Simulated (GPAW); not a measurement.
# X-ray absorption near the N K edge of Ti₃AlN beside the emission into the same level

Ti₃AlN, cubic, space group Pm3̄m (No. 221); a = 4.117 Å. The nearest neighbours of the N atom in question are six Ti at 2.06 Å. The N K edge was computed with LDA in GPAW, from dipole transitions into the empty bands. The core level stays filled, so the final states are those of the ground state. Each line is drawn as a Gaussian of 0.9 eV full width that widens to 3.5 eV at 25 eV.

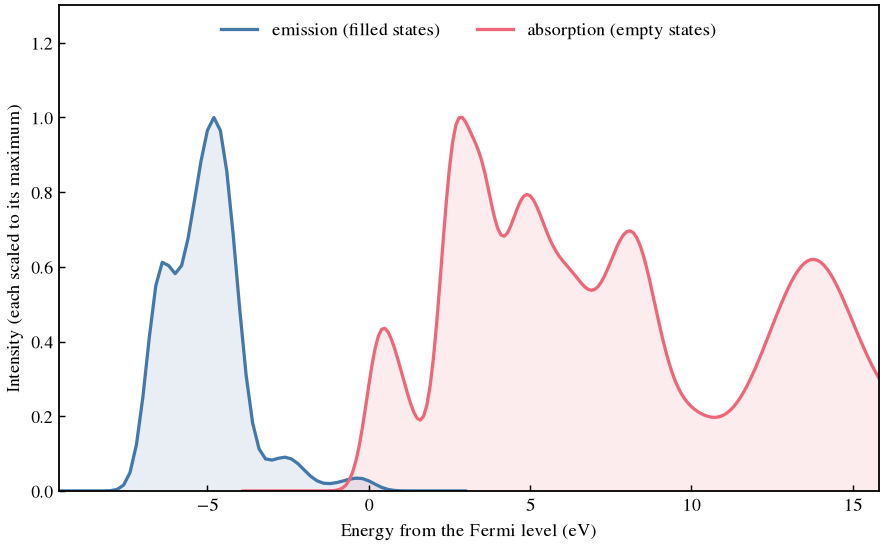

The emission is strongest 4.8 eV below the Fermi level, the absorption 2.9 eV above it. There is no gap on the mesh used, so the filled and empty parts meet. Both parts show the p character at the N atom: emission that of the filled bands, absorption that of the empty ones. Such bands belong to the neighbours as well. The missing core hole would change the absorption, in the first few eV most of all. Whether Ti₃AlN takes this structure at room conditions isn't tested here.

Run times and hardware (GPAW, LDA, Ti3AlN, 5 atoms, cutoff 500 eV), all on 4 MPI ranks of Arm Neoverse V2, shared host:

| run | k-mesh | spectrum's k-mesh | empty bands | wall time |
| --- | --- | --- | --- | --- |
| SCF | 6×6×6 | – | – | 12 s |
| core-level spectrum | 8×8×8 | 8×8×8 | 60 | 42 s |
